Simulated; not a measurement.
# Which transitions make the dielectric constant of BaO?

BaO in the cubic space group Fm3̄m, a = 5.500 Å. The run used r²SCAN, for independent particles, on a mesh of 8 × 8 × 8 k-points, with Gaussian lines of 0.25 eV full width.

By the Kramers–Kronig relation, ε₂ at all energies fixes ε₁ at zero, which with the ions held still is ε∞.

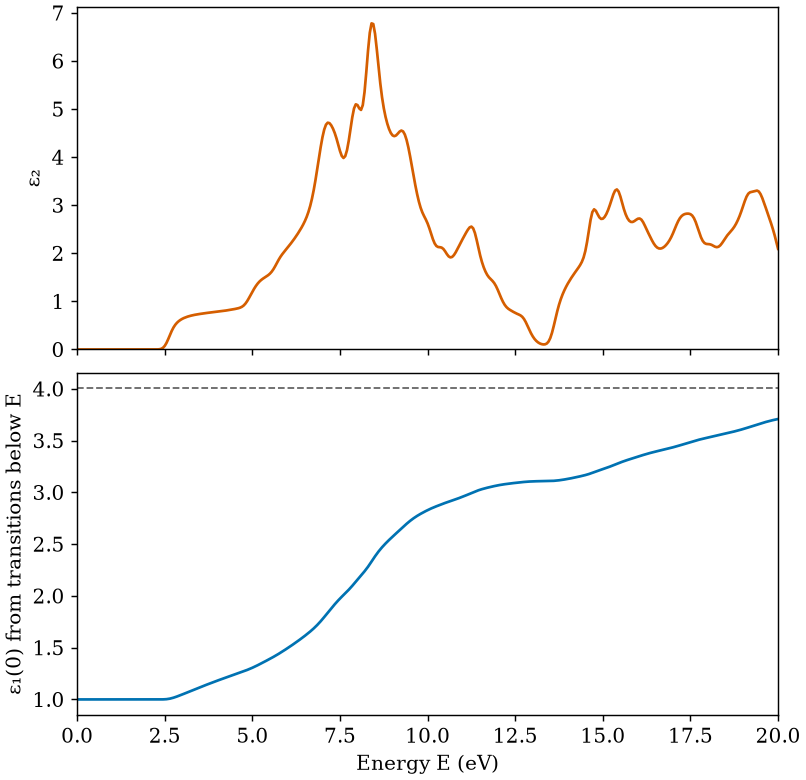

The lower curve adds up the transitions by ε₁(0) = 1 + (2/π) ∫ ε₂(E)/E dE, from zero to the energy on the axis. The dashed line marks where the run's own curve of ε₁ starts, 4.01. Half of what exceeds 1 is reached at 8.8 eV; transitions above 12 eV add 0.94. The integral ends at 3.71; the missing 0.30 belongs to transitions beyond the plot. Weighted with E instead of 1/E, the same integral counts electrons: up to 20 eV it comes to 9.1 electrons for each BaO.

Local fields, left out here, as a rule lower ε∞. The attraction between electron and hole is left out; it would move strength to lower energies. r²SCAN as a rule gives too small a gap, and with it too large a dielectric constant.

Values given without a source come from calculations.

Run time: 5.4 s on 4 threads of Intel Xeon Platinum 8375C at 2.90GHz (Ice Lake), shared host (SCF and optical response, r2SCAN, BaO, 2 atoms, k-mesh 7×7×7, cutoff 500 eV, dense mesh 8×8×8).
